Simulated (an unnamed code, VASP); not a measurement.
# NiS: VASP beside the unnamed code

Wanted: the spread between two codes on one cell, functional and k mesh.

Main program and level: unnamed code; plane waves, with VASP 6.6.1 beside it; relaxation of cell and atoms at LDA.

The database entry behind the starting cell differs from later determinations by our own check (about 0.4 % short), so it need not match the best structure at ambient conditions.

## (1) The starting structure

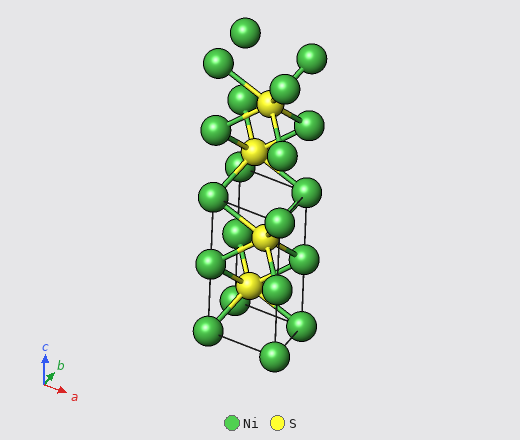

The cell as given, slightly off an axis (nickel green, sulfur yellow). 1×1×2 cells are drawn. Bonds to atoms that aren't drawn are left out. Some periodic images of atoms are drawn too.

## (2) the unnamed code: relaxation of cell and atoms, LDA

The unnamed code runs on its default PAW (the set named soft_2) files.

The relaxed volume is the usual yardstick between codes: its relative difference is about their pressure difference at one cell divided by the bulk modulus.

Contents of input.yaml:

```yaml
crystal:
  lattice:
    - [3.3783337374, 0.0, 0.0]
    - [-1.6891668687, 2.9257228391, 0.0]
    - [0.0, 0.0, 4.9978909235]
  atoms:
    - { symbol: Ni, position: [0.0, 0.0, 0.5], spin: 1.0 }
    - { symbol: Ni, position: [0.0, 0.0, 0.0], spin: 1.0 }
    - { symbol: S, position: [0.6666666667, 0.3333333333, 0.75] }
    - { symbol: S, position: [0.3333333333, 0.6666666667, 0.25] }
hamiltonian:
  xc: lda
  pseudopotentials: { kind: paw }
magnetization:
  spin_polarized: true
kpoints:
  mp_grid: { grid: [6, 6, 4] }
scf:
  occupations: { method: gaussian, width: 0.1 }
relax:
  f_tol: 0.01
  max_steps: 60
  cell: { stress_tol: 0.05 }
output:
  forces: true
  stress: true
```

Command:

```sh
$ dft run input.yaml --threads 4 --pin off --max-ram 9216MiB --backend cpu --events-out ev --progress --plain --runs-dir out
```

Numbers of over 12 decimals in the logs are rounded to 6 here.

Output:

```text
Engine: dft, aarch64-unknown-linux-gnu
Pseudopotentials: kind: paw
Pseudopotential: Ni, paw, valence charge 18, recommended cutoff 420 eV (normal), Ni.paw
Pseudopotential: S, paw, valence charge 6, recommended cutoff 420 eV (normal), S.paw
Functional definition: SPW92
  exchange = slater_x
  correlation = pw_c
Crystal: 4 atoms, lattice volume = 49.399 Å³
Basis set: ecut = 420 eV, 953 PW (Γ)
Bands: 30, of which v1, the nominal top of the filled ones, is band 24 counted from 1 (23 counted from 0)
Symmetry: 24 space group operations
Space group: P63/mmc (ITA 194), of the structure as read, at distance tolerance 3.7e-5 Å
Magnetic group: BNS 194.263 (UNI 1493), of the structure as read, at distance tolerance 3.7e-5 Å
k-points: 21 of 144
Non-local potential: Ni, projectors of the file, l = 0: 3, l = 1: 2, l = 2: 3, l = 3: 1
Non-local potential: S, projectors of the file, l = 0: 2, l = 1: 2, l = 2: 2
PAW form: soft (Blöchl's): semilocal exchange-correlation on the pseudo side does not see the compensation charge
PAW frozen core: Ni, regenerated for the run's functional, and the local potential with it (the file was generated under x = pbe(κ = 0.804, μ = 0.219515), c = pbe(β = 0.066725))
PAW frozen core: S, regenerated for the run's functional, and the local potential with it (the file was generated under x = pbe(κ = 0.804, μ = 0.219515), c = pbe(β = 0.066725))
PAW one-centre angular grid: Ni, 590 points (default); XC on 64 Gauss nodes
PAW one-centre angular grid: S, 110 points (default); XC on 64 Gauss nodes
Initial density: superposition of atomic densities (chi_scale 0.1, normalization cell)
Starting moments: Σ|m| = 2 μB on 2 of 4 sites
Initial wavefunctions: pseudopotential atomic-orbital guess
Functional: x = slater, c = lda
iter 1 solved again at ethr=8.44e-4 eV; its pass at ethr=3.10e-3 eV (dr2=4.05e-1 eV) is discarded
SCF iter   1: F=—  HF=-13283.283347 eV  |F-HF|=—  |Δ(HF+E_count)|=         —  Δρ=3.33e-2 (↑2.35e-2 ↓3.33e-2)  dr2=4.10e-1  dr2_m=1.14e-1  M=1.738 μB ∫|m|=1.739 μB  β_m=0.30  ethr=8.44e-4  ⟨swp⟩=1.0  Hψ=6593  notcnv=0
Mixer restart at iter 1: flushing history
preconditioner: auto → Kerker (q_TF=auto, 2.715 Å⁻¹)  [metal: Δε(μ)=0.039 eV  Ē_g=8.702 eV  σ=0.100 eV  W_gap=0.22  n_scr=22 (ndim 8)  ℏωp=29.9 eV  f_vac=0.000  D(μ)=2.26/eV (n_scr^D=22)]
spin=Collinear: Kerker preconditioning applied to the charge; magnetization (m = ρ↑ − ρ↓) channel mixes plain (no charge-response kernel on spin).
SCF iter   2: F=—  HF=-13284.183091 eV  |F-HF|=—  |Δ(HF+E_count)|=   9.00e-1  Δρ=3.88e-2 (↑1.34e-2 ↓3.88e-2)  dr2=5.63e-1  dr2_m=1.77e-1  M=1.524 μB ∫|m|=1.526 μB  β_m=0.58  ethr=8.44e-4  ⟨swp⟩=2.0  Hψ=1460  notcnv=0
SCF iter   3: F=—  HF=-13286.152135 eV  |F-HF|=—  |Δ(HF+E_count)|=    1.97e0  Δρ=4.26e-2 (↑1.69e-2 ↓4.26e-2)  dr2=6.13e-1  dr2_m=3.52e-1  M=1.101 μB ∫|m|=1.116 μB  β_m=0.68  ethr=8.44e-4  ⟨swp⟩=2.1  Hψ=2044  notcnv=0  defer=9
SCF iter   4: F=—  HF=-13287.087123 eV  |F-HF|=—  |Δ(HF+E_count)|=   9.35e-1  Δρ=5.53e-2 (↑8.90e-3 ↓5.53e-2)  dr2=1.31e0  dr2_m=3.67e-1  M=0.622 μB ∫|m|=0.662 μB  β_m=0.12  ethr=8.44e-4  ⟨swp⟩=2.0  Hψ=1757  notcnv=0  defer=50
SCF iter   5: F=—  HF=-13286.672419 eV  |F-HF|=—  |Δ(HF+E_count)|=   4.15e-1  Δρ=2.60e-2 (↑2.60e-2 ↓1.73e-2)  dr2=1.82e-1  dr2_m=1.25e-1  M=0.683 μB ∫|m|=0.704 μB  β_m=0.28  ethr=8.44e-4  ⟨swp⟩=2.1  Hψ=1945  notcnv=0  defer=50
SCF iter   6: F=—  HF=-13287.319385 eV  |F-HF|=—  |Δ(HF+E_count)|=         —  Δρ=2.48e-2 (↑2.48e-2 ↓1.30e-2)  dr2=1.04e-1  dr2_m=1.29e-1  M=0.034 μB ∫|m|=0.066 μB  β_m=0.65  ethr=3.79e-4  ⟨swp⟩=2.0  Hψ=1934  notcnv=0  defer=51
Mixer restart at iter 6: flushing history
SCF iter   7: F=—  HF=-13287.386219 eV  |F-HF|=—  |Δ(HF+E_count)|=   6.68e-2  Δρ=2.03e-2 (↑5.99e-3 ↓2.03e-2)  dr2=2.29e-1  dr2_m=2.60e-2  M=0.016 μB ∫|m|=0.031 μB  β_m=0.66  ethr=2.16e-4  ⟨swp⟩=2.4  Hψ=2164  notcnv=0  defer=51
SCF iter   8: F=—  HF=-13287.476352 eV  |F-HF|=—  |Δ(HF+E_count)|=   9.01e-2  Δρ=1.06e-2 (↑1.06e-2 ↓3.83e-3)  dr2=4.09e-2  dr2_m=7.29e-3  M=0.009 μB ∫|m|=0.018 μB  β_m=0.61  ethr=2.16e-4  ⟨swp⟩=2.2  Hψ=2707  notcnv=0  defer=54
SCF iter   9: F=—  HF=-13287.457858 eV  |F-HF|=—  |Δ(HF+E_count)|=   1.85e-2  Δρ=3.24e-3 (↑1.22e-3 ↓3.24e-3)  dr2=1.02e-2  dr2_m=1.23e-3  M=0.004 μB ∫|m|=0.008 μB  β_m=0.74  ethr=8.52e-5  ⟨swp⟩=2.5  Hψ=2202  notcnv=0  defer=58
SCF iter  10: F=—  HF=-13287.458290 eV  |F-HF|=—  |Δ(HF+E_count)|=   4.32e-4  Δρ=1.57e-3 (↑1.57e-3 ↓7.28e-4)  dr2=1.09e-3  dr2_m=3.20e-4  M=0.002 μB ∫|m|=0.004 μB  β_m=0.87  ethr=2.12e-5  ⟨swp⟩=2.0  Hψ=1594  notcnv=0  defer=58
SCF iter  11: F=—  HF=-13287.458180 eV  |F-HF|=—  |Δ(HF+E_count)|=   1.10e-4  Δρ=5.59e-4 (↑5.59e-4 ↓4.50e-4)  dr2=2.30e-4  dr2_m=6.85e-5  M=0.001 μB ∫|m|=0.002 μB  β_m=0.84  ethr=2.27e-6  ⟨swp⟩=1.1  Hψ=1263  notcnv=0  defer=58
SCF iter  12: F=—  HF=-13287.458123 eV  |F-HF|=—  |Δ(HF+E_count)|=   5.73e-5  Δρ=1.25e-4 (↑1.00e-4 ↓1.25e-4)  dr2=2.07e-5  dr2_m=2.74e-6  M=0.000 μB ∫|m|=0.000 μB  β_m=0.92  ethr=4.80e-7  ⟨swp⟩=2.3  Hψ=1900  notcnv=0  defer=58
SCF iter  13: F=—  HF=-13287.458120 eV  |F-HF|=—  |Δ(HF+E_count)|=   2.73e-6  Δρ=1.96e-5 (↑1.96e-5 ↓1.27e-5)  dr2=3.64e-7  dr2_m=3.45e-8  M=0.000 μB ∫|m|=0.000 μB  β_m=0.96  ethr=4.32e-8  ⟨swp⟩=2.2  Hψ=1889  notcnv=0  defer=58
SCF iter  14: F=—  HF=-13287.458120 eV  |F-HF|=—  |Δ(HF+E_count)|=   1.70e-8  Δρ=3.30e-6 (↑2.72e-6 ↓3.30e-6)  dr2=1.50e-8  dr2_m=6.37e-11  M=-0.000 μB ∫|m|=0.000 μB  β_m=0.98  ethr=7.59e-10  ⟨swp⟩=2.5  Hψ=2216  notcnv=0  defer=58
SCF iter  15: F=-13287.458120 eV  HF=-13287.458120 eV  |F-HF|=7.89e-10  |Δ(HF+E_count)|=   3.83e-9  Δρ=8.19e-7 (↑8.19e-7 ↓8.09e-7)  dr2=1.06e-9  dr2_m=1.31e-13  M=-0.000 μB ∫|m|=0.000 μB  ethr=3.13e-11  ⟨swp⟩=2.0  Hψ=3788  notcnv=0
WARN: the starting moments were not kept: the SCF closed with an absolute magnetisation of 4.9e-7 μB, where they sum to 2 μB in size (2 sites). That is at most 0.1 of that sum. Measured as dr2_m measures the in/out step, that magnetisation stands 1.1e-13 eV from none, at or under the dr2_threshold of 1.0e-7 eV: it is no larger than a step whose dr2_m would equal this threshold. The system may hold no moment; this SCF [...]
SCF 1 converged in 15 iterations: F = -13287.458120 eV  dr2 = 1.06e-9
  greatest PAW one-centre occupation: 1.002 electrons in one spin orbital (limit 2), on the Ni atom at site 1 (counted from 0), in its partial waves of l = 1
relax step   1: F+E_penalty+E_count = -13287.45812001 eV  Δ(F+E_penalty+E_count) = +0.000e0 eV  max|allowed force component| = 3.701e-17 eV/Å  Δτ_max = 0.0000 Å  P = +0.353 GPa  Ω = 49.399 Å³  (15 SCF iters, dr2 threshold 1.00e-7 eV, accepted)
[...]
relax step   2: F+E_penalty+E_count = -13287.45821789 eV  Δ(F+E_penalty+E_count) = -9.788e-5 eV  max|allowed force component| = 3.701e-17 eV/Å  Δτ_max = 0.0000 Å  P = +0.158 GPa  Ω = 49.454 Å³  energy of the carried Pulay correction = -1.969e-5 eV  (7 SCF iters, dr2 threshold 4.00e-7 eV, accepted)
[...]
relax step   3: F+E_penalty+E_count = -13287.45823063 eV  Δ(F+E_penalty+E_count) = -1.274e-5 eV  max|allowed force component| = 3.238e-17 eV/Å  Δτ_max = 0.0000 Å  P = +0.003 GPa  Ω = 49.498 Å³  energy of the carried Pulay correction = -3.551e-5 eV  (7 SCF iters, dr2 threshold 9.07e-8 eV, accepted)
[...]
relax step   4: F+E_penalty+E_count = -13287.45827306 eV  Δ(F+E_penalty+E_count) = -4.243e-5 eV  max|allowed force component| = 5.551e-17 eV/Å  Δτ_max = 0.0000 Å  P = +0.003 GPa  Ω = 49.498 Å³  stress off target by 3.87e-3 GPa  SCF on the basis re-selected at this cell (its energy is not comparable with the rows above)  (8 SCF iters)
basis re-selected at this cell: Δ(F+E_penalty+E_count) = -4.243e-5 eV, ΔP = +0.000 GPa vs the last step (what re-selecting the basis moved, of the pressure what is left beyond the Pulay correction that the steps carried, after the strain that the cell walked since its last selection, with what the two solves' SCF thresholds leave and, on support functions, any second-order correction that the steps lacked; it is no m [...]
SCF converged after 8 iterations
Magnetization: -0.0000 μB (24.0000 up, 24.0000 down)
Absolute magnetization: 0.0000 μB (∫|ρ↑−ρ↓|, with the PAW one-centre terms)
Spin contamination: 0.0000 ħ² per cell (⟨S²⟩ above its minimum at these occupations)
Per-site moments (μB) at R_I (Å): [(-1.4988147254063897e-9, 0.956200), (-1.4988147308418336e-9, 0.956200), (-8.711005298319493e-11, 0.956200), (-8.710984379882348e-11, 0.956200)]
Free energy (F): -13287.458273 eV
Harris-Foulkes:  -13287.458273 eV  (|F-HF|=5.46e-12)
Internal energy: -13287.445367 eV  (E = F + TS)
E sigma→0 (E₀):  -13287.451820 eV
Entropy (-TS):   -0.012907 eV (-3.227 meV/atom)
Fermi energy:    14.457450 eV
--- Per-component energies (eV) ---
  E_band       = -632.280190
  E_kinetic    = 789.024620
  E_local      = -8765.601723  (includes V_loc(G=0)·N_el)
  E_nonlocal   = 1346.323650
  E_hartree    = 3735.524936
  E_xc         = -364.429058
  E_vxc        = -398.122736  (∫ρ·V_xc dr)
  E_paw        = -4271.020490  (= ΣΔE_a)
  E_vpaw       = -1074.954741  (= ΣTr[D̂ρ^β])
  E_aug_tail   = 0.000881  (compensation charges beyond the density's cutoff)
  E_ewald      = -5758.442818
  E_core_change = 1.174636  (= ΣΔE_core)
  E_smearing   = -0.012907  (= −TS)
  E_closure    = -0.000000  (closes the sum)
  Σ components = -13287.458273   (vs F -13287.458273, Δ=0.00e0)
--- Forces (eV/Å), atoms counted from 1 ---
  atom   1  Ni    -0.00000000     0.00000000     0.00000000
  atom   2  Ni     0.00000000     0.00000000     0.00000000
  atom   3  S     -0.00000000    -0.00000000     0.00000000
  atom   4  S      0.00000000     0.00000000     0.00000000
  max |Σ_I F_I| component: 1.85e-17 eV/Å
--- Stress (GPa, compression-positive) ---
        0.002500       0.000000       0.000000
        0.000000       0.002500       0.000000
        0.000000       0.000000       0.003875
  P = ⅓ Tr σ = 0.0030 GPa (0.030 kbar)
--- Relaxed structure (3 steps of the walk, 3 accepted, 1 SCFs on fresh bases) ---
  F+E_penalty+E_count = -13287.45827306 eV   max|allowed force component| = 5.551e-17 eV/Å   (the final SCF, on the basis selected at the relaxed cell)
  cell:  # Å, volume = 49.4979 Å³
    - [3.382340, 0.0, 0.0]
    - [-1.691170, 2.929193, 0.0]
    - [0.0, 0.0, 4.995987]
  atoms:
    - { symbol: Ni, position: [0, 0, 0.500000] }
    - { symbol: Ni, position: [0, 0, 0.0] }
    - { symbol: S, position: [0.666667, 0.333333, 0.750000] }
    - { symbol: S, position: [0.333333, 0.666667, 0.250000] }
```

It took 4.9 s on 4 threads of Arm Neoverse V1, shared host; peak memory 0.35 GiB.

(Continued in part 2 of 2.)

[Lines on the potential files, build, host, timing and source positions are cut from VASP's logs without a mark.]

[Logs are printed without paths, hosts, clocks, repeated set-up lines and the standing remarks that a program may print on its own settings, such as how far it seeks lower states.]

[Hosts, paths, dates, database ids (printed as entryN), source tags and the programs' standing remarks are cut or masked in the printed files.]
